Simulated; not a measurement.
**C2H4FNOSi: single-point calculation**

C2H4FNOSi, computed with RKS r2SCAN-d3bjatm/pcseg-2.

The geometry comes from this level: PBE0-D4/def2-TZVP.

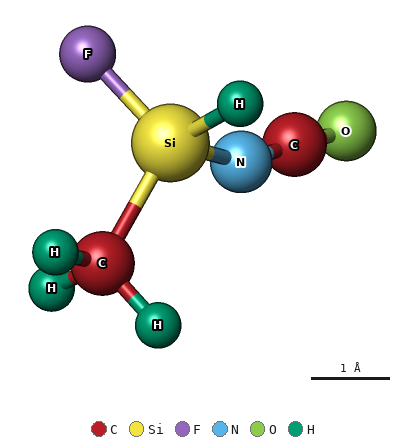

*The structure (ball-and-stick view, seen at a tilt).*

Bond lengths as drawn: C–H 1.09 Å, C–N 1.19 Å, C–O 1.16 Å, C–Si 1.84 Å, F–Si 1.60 Å, H–Si 1.48 Å and N–Si 1.70 Å.

### Key numbers

- outcome: converged
- total energy: −16273.2826 eV
- mean-field energy: −16273.2250 eV
- dispersion energy: −0.0576 eV
- SCF solution under orbital rotations: stable
- hardware: 4 threads of Arm Neoverse V2, 23 GiB of memory available, shared host
- wall time: 3 s (CPU time 11 s)
- peak memory: 0.31 GiB

### The input
```yaml
crystal:
  periodic: [false, false, false]
  atoms:
    - {symbol: C, position_ang: [-1.318885, -0.731817, 0.573031]}
    - {symbol: Si, position_ang: [0.243811, -0.552451, -0.384718]}
    - {symbol: F, position_ang: [1.343458, -1.551493, 0.196766]}
    - {symbol: N, position_ang: [0.842086, 1.034635, -0.218578]}
    - {symbol: C, position_ang: [1.568176, 1.980182, -0.298089]}
    - {symbol: O, position_ang: [2.243888, 2.924777, -0.355043]}
    - {symbol: H, position_ang: [-1.152048, -0.507511, 1.629027]}
    - {symbol: H, position_ang: [-1.705932, -1.750287, 0.493077]}
    - {symbol: H, position_ang: [-2.079046, -0.045078, 0.192743]}
    - {symbol: H, position_ang: [0.097694, -0.852058, -1.825117]}
basis:
  gaussian: {orbitals: pcseg-2, fitting: {mean_field: def2-universal-jkfit}, nuclear_model: gaussian}
hamiltonian: {xc: {name: r2SCAN}, dispersion: d3bjatm, pseudopotentials: {relativity: none}}
```

Launched with:
```bash
dft run in.yaml --threads 4 --pin off --events-out ev --progress --plain --max-ram 10444MiB
```

### What the program printed
```
Functional definition: r2SCAN
  name "r2SCAN"
  cite "Furness, Kaplan, Ning, Perdew & Sun, J. Phys. Chem. Lett. 11, 8208 (2020) doi:10.1021/acs.jpclett.0c02405"
  cite "Furness, Kaplan, Ning, Perdew & Sun, J. Phys. Chem. Lett. 11, 9248 (2020) doi:10.1021/acs.jpclett.0c03077"
  parent r2scan
  parameter k0 = 0.174
  parameter k1 = 0.065
  parameter a1 = 4.9479
  exchange = r2scan_x(k0 = k0, k1 = k1, a1 = a1)
  correlation = r2scan_c
581 factors; integrals over basis functions are off by at most 1.2e0 eV
mean field evaluation 1: about -16259.5945 eV, gradient 8.6e1 eV
mean field evaluation 2: about -16246.4632 eV, gradient 1.1e2 eV
mean field evaluation 4: about -16272.8906 eV, gradient 1.3e1 eV
mean field evaluation 8: about -16273.2248 eV, gradient 3.1e-1 eV
mean field evaluation 16: about -16273.2250 eV, gradient 6.2e-5 eV
mean field -16273.22498931 eV, -598.0299879691 hartree, gradient 1.3e-5 eV, S^2 0.000000; 0 other end points of the search recorded, 0 dependent functions left out
reference -16273.22500406 eV, -598.0299885112 hartree; 27, 27 occupied and 213, 213 virtual orbitals, 581 factors
Total energy: -16273.28260506 eV, -598.0321053087 hartree
```
